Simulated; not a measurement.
# How the field shapes the ¹⁷O line of CO₂

CO₂ in the orthorhombic space group Cmce. The field gradients at the nuclei come from an LDA calculation by the program. ¹⁷O has spin 5/2. Drawn is its central transition under fast spinning, to second order in the quadrupolar coupling, with 0.91 ppm of broadening; dotted lines mark the isotropic shift.

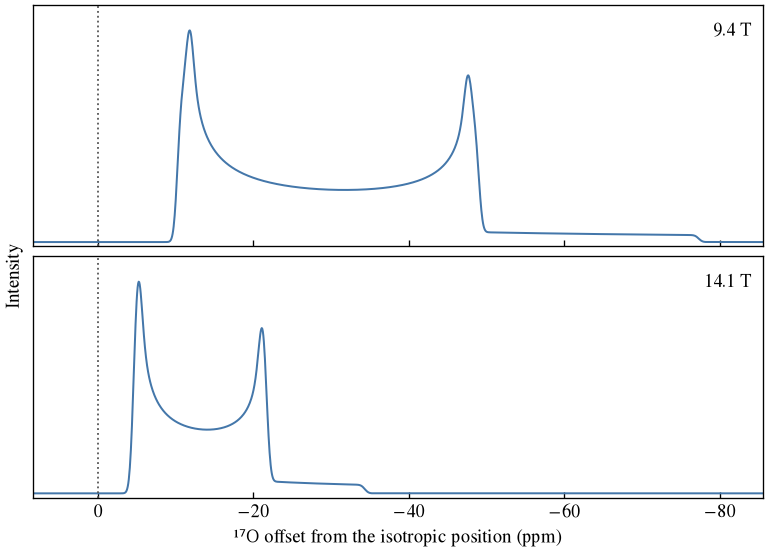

| site | neighbours | atoms in the computed cell | C_Q (MHz) | η |
| --- | --- | --- | --- | --- |
| O | one C at 1.16 Å | 4 | 3.90 | 0.04 |

One site gives one such line: its steps and horns come from crystallites in all orientations, not from several sites. The second-order effect pulls the line to the right of its isotropic position, the centre of gravity of O by 30.9 ppm at 9.4 T and by 13.7 ppm at 14.1 T. In ppm it falls with the square of the field, so the width shrinks by the same factor, 2.2. CO₂ is solid only when cold or compressed.

Run time: 0.44 s on 4 threads of Intel Xeon 6975P-C (Granite Rapids), shared host (SCF and fields at the nuclei, LDA, CO2, 6 atoms, k-mesh 5×5×3, cutoff 420 eV).
